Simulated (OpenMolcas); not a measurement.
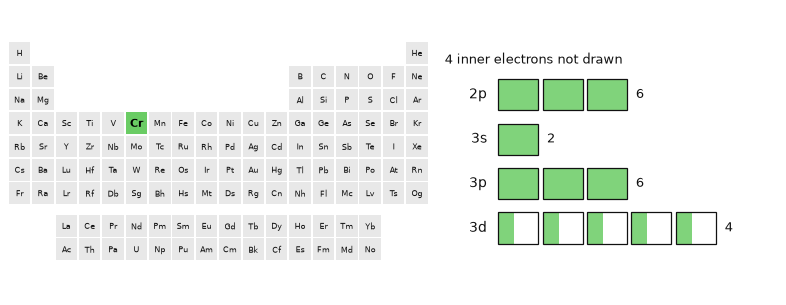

**Figure 1.** Left, the place of chromium in the periodic table; right, the outer shells of the leading configuration of the lowest level: a box for each of the 2l + 1 orbitals, shaded by the share of the shell that is filled, with the electron count at the right.

**Multiconfigurational calculation for Cr²⁺ (part 1 of 2)**

Cr²⁺, among 6 point charges of −1.5 e at 1.9 Å, tetragonal octahedron (D4h), axial distortion 1.1, whose field is part of the energies. Computed at this level: state-averaged CASSCF, active space 4 electrons in the shell 3d, basis ANO-RCC-VDZP, DKH2 scalar Hamiltonian, spin-orbit coupling by RASSI with atomic mean-field integrals (OpenMolcas).

Key numbers:

- outcome: converged
- energy of the lowest spin-free term: −1053.75858 hartree
- energy of the lowest spin-orbit level: −1053.75868 hartree
- largest spread among components of a term: 0.0 cm⁻¹
- hardware: 1 thread of Arm Neoverse V1, 24 GiB of memory available, shared host
- wall time: 25 s

Remarks:

Without dynamic correlation the splittings between terms come out too large, often by 20 to 50 %. To bear in mind: point charges lack covalency, field too small at true ligand charges; small active space favours high spin, ground spin may be wrong.

The input:
```
&GATEWAY
Coord
1

Cr 0.0 0.0 0.0
Basis=ANO-RCC-VDZP
Group=XYZ
NoMove
AngMom=0.0 0.0 0.0
AMFI
XField
3 Angstrom 0
1.900000 0.000000 0.000000 -1.500000
0.000000 1.900000 0.000000 -1.500000
0.000000 0.000000 2.090000 -1.500000
&SEWARD
&RASSCF
FileOrb=start.orb
Symmetry=1
Spin=5
nActEl=4 0 0
Inactive=3 6
Ras2=5 0
CIRoot=5 5 1
SDav=5
CIMx=300
Iter=120 100
PrWF=0.3
OrbListing=Nothing
MaxOrb=0
>>> COPY $Project.JobIph JOB001
&RASSCF
FileOrb=start.orb
Symmetry=1
Spin=3
nActEl=4 0 0
Inactive=3 6
Ras2=5 0
CIRoot=45 45 1
SDav=45
CIMx=300
Iter=120 100
PrWF=0.3
OrbListing=Nothing
MaxOrb=0
>>> COPY $Project.JobIph JOB002
&RASSCF
FileOrb=start.orb
Symmetry=1
Spin=1
nActEl=4 0 0
Inactive=3 6
Ras2=5 0
CIRoot=50 50 1
SDav=50
CIMx=300
Iter=120 100
PrWF=0.3
OrbListing=Nothing
MaxOrb=0
>>> COPY $Project.JobIph JOB003
&RASSI
NrOfJobIphs=3 5 45 50
1 2 3 4 5
1 2 3 4 5 6 7 8 9 10 11 12 13 14 15 16 17 18 19 20 21 22 23 24 25 26 27
28 29 30 31 32 33 34 35 36 37 38 39 40 41 42 43 44 45
1 2 3 4 5 6 7 8 9 10 11 12 13 14 15 16 17 18 19 20 21 22 23 24 25 26 27
28 29 30 31 32 33 34 35 36 37 38 39 40 41 42 43 44 45 46 47 48 49 50
IphNames
JOB001
JOB002
JOB003
EJob
SpinOrbit
DIPRint=1.0
SOCoupling=1000.0
Subsets=2
Property=9
'ANGMOM' 1 'ANGMOM' 2 'ANGMOM' 3 'MLTPL  1' 1 'MLTPL  1' 2 'MLTPL  1' 3
'AMFI' 1 'AMFI' 2 'AMFI' 3
SOProperty=3
'ANGMOM' 1 'ANGMOM' 2 'ANGMOM' 3
```

The file start.orb holds starting orbitals from an earlier step. A driver script formed the levels outside the program, from RASSI's spin-orbit matrix and the active-space energies, averaged over the components of each term or state.

Run as:
```bash
OMP_NUM_THREADS=1 MOLCAS_MEM=1689 MOLCAS_PROJECT=a pymolcas a.inp > a.log  # once for each step of the input, in one work folder
```

Output (extracts):
```
--- SEWARD ---
Basis set label: CR.ANO-RCC...5S4P2D1F.

      Electronic valence basis set:
      ------------------
      Associated Effective Charge  24.000000 au
      Associated Actual Charge     24.000000 au
      Nuclear Model: Point charge

      Shell  nPrim  nBasis  Cartesian Spherical Contaminant
         s      21       5        X
         p      15       4        X
         d      10       2                 X
         f       6       1                 X
                  Relativistic Douglas-Kroll-Hess integrals:
                    - DKH order of Hamiltonian: 2
                    - DKH order of Properties : 0
                  Atomic mean-field integrals
--- RASSCF ---
Wave function specifications:
      -----------------------------

      Number of closed shell electrons          18
      Number of electrons in active shells       4
      Max number of holes in RAS1 space          0
      Max nr of electrons in RAS3 space          0
      Number of inactive orbitals                9
      Number of active orbitals                  5
      Number of secondary orbitals              20
      Spin quantum number                      2.0
      State symmetry                             1
Orbital specifications:
      -----------------------

      Symmetry species                           1   2
                                                ag  au
      Frozen orbitals                            0   0
      Inactive orbitals                          3   6
      Active orbitals                            5   0
      RAS1 orbitals                              0   0
      RAS2 orbitals                              5   0
      RAS3 orbitals                              0   0
      Secondary orbitals                         7  13
      Deleted orbitals                           0   0
      Number of basis functions                 15  19
      Number of CSFs                             5
      Number of root(s) required                 5
      Iter CI   SX   CI       RASSCF       Energy    max ROT     max BLB   max BLB  Level Ln srch  Step   QN
          iter iter root      energy       change     param      element    value   shift minimum  type update
 Nr of preliminary CI iterations:   1
      Total energies have been shifted. Add                -1000.00 au
        1   1    7    0   -53.66690282    0.00E+00   1.24E-01*   4  10 2 -1.72E-01*  0.41   0.00    SX    NO
        2   1    7    0   -53.72353949   -5.66E-02* -2.99E-02    6  12 2  1.31E-01*  0.57   0.00    SX    NO
        3   1    7    0   -53.73163326   -8.09E-03*  1.68E-02    4  10 2 -2.71E-02*  0.51   0.00    SX    NO
        4   1    7    0   -53.73265447   -1.02E-03* -8.04E-03    6  12 2  1.54E-02*  0.53   0.00    SX    NO
        5   1    6    0   -53.73282476   -1.70E-04*  4.79E-03    4  10 2 -4.19E-03*  0.53   0.85    QN   YES
        6   1    6    0   -53.73286175   -3.70E-05*  3.51E-03    6   9 1 -1.41E-03*  0.53   1.74    LS   YES
        7   1    6    0   -53.73286991   -8.15E-06* -3.86E-03    6  12 2  1.24E-03*  0.53   1.01    QN   YES
        8   1    5    0   -53.73287671   -6.81E-06* -2.39E-03    6  13 1 -5.62E-04*  0.53   1.62    LS   YES
        9   1    6    0   -53.73287789   -1.18E-06* -4.82E-04    6  12 2 -5.44E-04*  0.53   1.00    QN   YES
       10   1    5    0   -53.73287860   -7.11E-07* -2.97E-04    6  12 2 -1.64E-04*  0.53   1.62    LS   YES
       11   1    4    0   -53.73287872   -1.21E-07* -2.94E-05    6  12 2  7.05E-05   0.53   1.00    QN   YES
       12   1    4    0   -53.73287873   -6.28E-09   1.72E-05    6  12 2  2.54E-05   0.53   1.57    QN   YES
      Convergence after 12 iterations
       13   1    4    0   -53.73287873   -1.01E-09   1.72E-05    6   9 2 -1.74E-06   0.53   1.57    QN   YES
      Natural orbitals and occupation numbers for root  1
      sym 1:   1.000000   1.000000   1.000000   1.000000   0.000000
      Natural orbitals and occupation numbers for root  2
      sym 1:   1.000000   1.000000  -0.000000   1.000000   1.000000
      Natural orbitals and occupation numbers for root  3
      sym 1:   0.000000   1.000000   1.000000   1.000000   1.000000
::    RASSCF root number  1 Total energy:  -1053.75857580
::    RASSCF root number  2 Total energy:  -1053.74047609
::    RASSCF root number  3 Total energy:  -1053.72817802
::    RASSCF root number  4 Total energy:  -1053.71858186
::    RASSCF root number  5 Total energy:  -1053.71858186
--- RASSCF ---
Wave function specifications:
      -----------------------------

      Number of closed shell electrons          18
      Number of electrons in active shells       4
      Max number of holes in RAS1 space          0
      Max nr of electrons in RAS3 space          0
      Number of inactive orbitals                9
      Number of active orbitals                  5
      Number of secondary orbitals              20
      Spin quantum number                      1.0
      State symmetry                             1
Orbital specifications:
      -----------------------

      Symmetry species                           1   2
                                                ag  au
      Frozen orbitals                            0   0
      Inactive orbitals                          3   6
      Active orbitals                            5   0
      RAS1 orbitals                              0   0
      RAS2 orbitals                              5   0
      RAS3 orbitals                              0   0
      Secondary orbitals                         7  13
      Deleted orbitals                           0   0
      Number of basis functions                 15  19
      Number of CSFs                            45
      Number of root(s) required                45
      Iter CI   SX   CI       RASSCF       Energy    max ROT     max BLB   max BLB  Level Ln srch  Step   QN
          iter iter root      energy       change     param      element    value   shift minimum  type update
 Nr of preliminary CI iterations:   1
      Total energies have been shifted. Add                -1000.00 au
        1   1    5    0   -53.59790125    0.00E+00   1.41E-02    6  13 1 -1.82E-02*  0.51   0.00    SX    NO
        2   1    7    0   -53.59914374   -1.24E-03* -3.82E-03    4  12 2 -1.81E-02*  0.49   0.00    SX    NO
        3   1    6    0   -53.59930749   -1.64E-04* -3.74E-03    6  13 1 -2.39E-03*  0.49   0.00    SX    NO
        4   1    6    0   -53.59933537   -2.79E-05* -2.42E-03    6  10 2 -2.45E-03*  0.49   0.00    SX    NO
        5   1    6    0   -53.59934273   -7.36E-06* -3.55E-03    6   9 1 -7.77E-04*  0.49   1.25    QN   YES
        6   1    6    0   -53.59934721   -4.47E-06* -2.87E-03    4  12 2  7.19E-04*  0.49   1.82    LS   YES
        7   1    6    0   -53.59934834   -1.13E-06* -7.04E-04    4  12 2  1.02E-03*  0.49   1.01    QN   YES
        8   1    5    0   -53.59934911   -7.70E-07* -4.58E-04    4  12 2  3.29E-04*  0.49   1.65    LS   YES
        9   1    5    0   -53.59934925   -1.42E-07* -1.32E-04    5  11 2 -1.29E-04*  0.49   1.00    QN   YES
       10   1    4    0   -53.59934928   -3.22E-08* -2.49E-05    5  11 2 -2.29E-05   0.49   1.17    QN   YES
       11   1    3    0   -53.59934928   -7.81E-10  -8.52E-07    4   9 2 -1.51E-06   0.49   1.02    QN   YES
      Convergence after 11 iterations
       12   1    3    0   -53.59934928   -5.68E-12  -8.52E-07    6  13 1 -4.60E-07   0.49   1.02    QN   YES
      Natural orbitals and occupation numbers for root  1
      sym 1:   1.015063   0.978081   0.058474   1.878841   0.069541
      Natural orbitals and occupation numbers for root  2
      sym 1:   1.015063   1.878841   0.069541   0.978081   0.058474
      Natural orbitals and occupation numbers for root  3
      sym 1:   1.700189   0.999507   0.280948   0.999507   0.019851
::    RASSCF root number  1 Total energy:  -1053.68318043
::    RASSCF root number  2 Total energy:  -1053.68318043
::    RASSCF root number  3 Total energy:  -1053.67732062
::    RASSCF root number  4 Total energy:  -1053.66615771
::    RASSCF root number  5 Total energy:  -1053.66067349
::    RASSCF root number  6 Total energy:  -1053.65928416
::    RASSCF root number  7 Total energy:  -1053.65680771
::    RASSCF root number  8 Total energy:  -1053.65680771
::    RASSCF root number  9 Total energy:  -1053.65582019
::    RASSCF root number 10 Total energy:  -1053.65582019
::    RASSCF root number 11 Total energy:  -1053.65169537
::    RASSCF root number 12 Total energy:  -1053.64795392
::    RASSCF root number 13 Total energy:  -1053.64043361
::    RASSCF root number 14 Total energy:  -1053.63676196
::    RASSCF root number 15 Total energy:  -1053.63323733
::    RASSCF root number 16 Total energy:  -1053.63187096
::    RASSCF root number 17 Total energy:  -1053.63187096
::    RASSCF root number 18 Total energy:  -1053.63004119
::    RASSCF root number 19 Total energy:  -1053.62555303
::    RASSCF root number 20 Total energy:  -1053.62555303
::    RASSCF root number 21 Total energy:  -1053.62534548
::    RASSCF root number 22 Total energy:  -1053.62401482
::    RASSCF root number 23 Total energy:  -1053.62401482
::    RASSCF root number 24 Total energy:  -1053.61244370
::    RASSCF root number 25 Total energy:  -1053.60586128
::    RASSCF root number 26 Total energy:  -1053.60586128
::    RASSCF root number 27 Total energy:  -1053.60462626
::    RASSCF root number 28 Total energy:  -1053.60300005
::    RASSCF root number 29 Total energy:  -1053.59880290
::    RASSCF root number 30 Total energy:  -1053.59536238
--- RASSCF ---
Wave function specifications:
      -----------------------------

      Number of closed shell electrons          18
      Number of electrons in active shells       4
      Max number of holes in RAS1 space          0
      Max nr of electrons in RAS3 space          0
      Number of inactive orbitals                9
      Number of active orbitals                  5
      Number of secondary orbitals              20
      Spin quantum number                      0.0
      State symmetry                             1
Orbital specifications:
      -----------------------

      Symmetry species                           1   2
                                                ag  au
      Frozen orbitals                            0   0
      Inactive orbitals                          3   6
      Active orbitals                            5   0
      RAS1 orbitals                              0   0
      RAS2 orbitals                              5   0
      RAS3 orbitals                              0   0
      Secondary orbitals                         7  13
      Deleted orbitals                           0   0
      Number of basis functions                 15  19
      Number of CSFs                            50
      Number of root(s) required                50
      Iter CI   SX   CI       RASSCF       Energy    max ROT     max BLB   max BLB  Level Ln srch  Step   QN
          iter iter root      energy       change     param      element    value   shift minimum  type update
 Nr of preliminary CI iterations:   1
      Total energies have been shifted. Add                -1000.00 au
        1   1    5    0   -53.53330853    0.00E+00   5.89E-03    6  13 1 -7.60E-03*  0.48   0.00    SX    NO
        2   1    6    0   -53.53361260   -3.04E-04* -2.33E-03    4  12 2 -9.16E-03*  0.47   0.00    SX    NO
        3   1    6    0   -53.53365652   -4.39E-05* -2.35E-03    6  13 1 -1.03E-03*  0.48   0.00    SX    NO
        4   1    6    0   -53.53366608   -9.56E-06* -1.62E-03    4  12 2 -1.31E-03*  0.48   0.00    SX    NO
        5   1    5    0   -53.53366963   -3.56E-06* -3.38E-03    6   9 1 -5.37E-04*  0.48   1.58    QN   YES
        6   1    6    0   -53.53367316   -3.53E-06* -2.19E-03    4  12 2  6.89E-04*  0.48   1.65    LS   YES
        7   1    6    0   -53.53367381   -6.48E-07* -4.71E-04    4  12 2  9.95E-04*  0.47   1.01    QN   YES
        8   1    5    0   -53.53367435   -5.39E-07* -2.42E-04    4  12 2  3.18E-04*  0.47   1.51    LS   YES
        9   1    4    0   -53.53367442   -7.02E-08* -5.26E-05    4  11 1  5.34E-05   0.47   1.00    QN   YES
       10   1    4    0   -53.53367444   -1.87E-08* -1.74E-05    4  11 1  1.21E-05   0.47   1.28    QN   YES
       11   1    3    0   -53.53367444   -9.81E-10   3.51E-07    4   9 2 -8.79E-07   0.47   1.00    QN   YES
      Convergence after 11 iterations
       12   1    3    0   -53.53367444   -6.82E-13   3.51E-07    4   9 2 -2.29E-07   0.47   1.00    QN   YES
      Natural orbitals and occupation numbers for root  1
      sym 1:   0.957648   1.835689   0.080548   1.031588   0.094526
      Natural orbitals and occupation numbers for root  2
      sym 1:   1.835689   0.957648   0.080548   1.031588   0.094526
      Natural orbitals and occupation numbers for root  3
      sym 1:   1.507382   0.647073   0.185596   1.507382   0.152567
::    RASSCF root number  1 Total energy:  -1053.63995342
::    RASSCF root number  2 Total energy:  -1053.63995342
::    RASSCF root number  3 Total energy:  -1053.63851349
::    RASSCF root number  4 Total energy:  -1053.63300683
::    RASSCF root number  5 Total energy:  -1053.63279234
::    RASSCF root number  6 Total energy:  -1053.62028004
::    RASSCF root number  7 Total energy:  -1053.61863696
::    RASSCF root number  8 Total energy:  -1053.61863696
::    RASSCF root number  9 Total energy:  -1053.61536089
::    RASSCF root number 10 Total energy:  -1053.61276114
::    RASSCF root number 11 Total energy:  -1053.61054956
::    RASSCF root number 12 Total energy:  -1053.60957987
::    RASSCF root number 13 Total energy:  -1053.60957987
::    RASSCF root number 14 Total energy:  -1053.59452253
::    RASSCF root number 15 Total energy:  -1053.59136678
::    RASSCF root number 16 Total energy:  -1053.58992117
::    RASSCF root number 17 Total energy:  -1053.58811174
::    RASSCF root number 18 Total energy:  -1053.58811174
::    RASSCF root number 19 Total energy:  -1053.58520272
::    RASSCF root number 20 Total energy:  -1053.57370081
::    RASSCF root number 21 Total energy:  -1053.56844777
::    RASSCF root number 22 Total energy:  -1053.56596385
::    RASSCF root number 23 Total energy:  -1053.56189551
::    RASSCF root number 24 Total energy:  -1053.56189551
::    RASSCF root number 25 Total energy:  -1053.55371665
::    RASSCF root number 26 Total energy:  -1053.55101871
::    RASSCF root number 27 Total energy:  -1053.55101871
::    RASSCF root number 28 Total energy:  -1053.54432244
::    RASSCF root number 29 Total energy:  -1053.54432244
::    RASSCF root number 30 Total energy:  -1053.54317691
```

(Continued in part 2.)
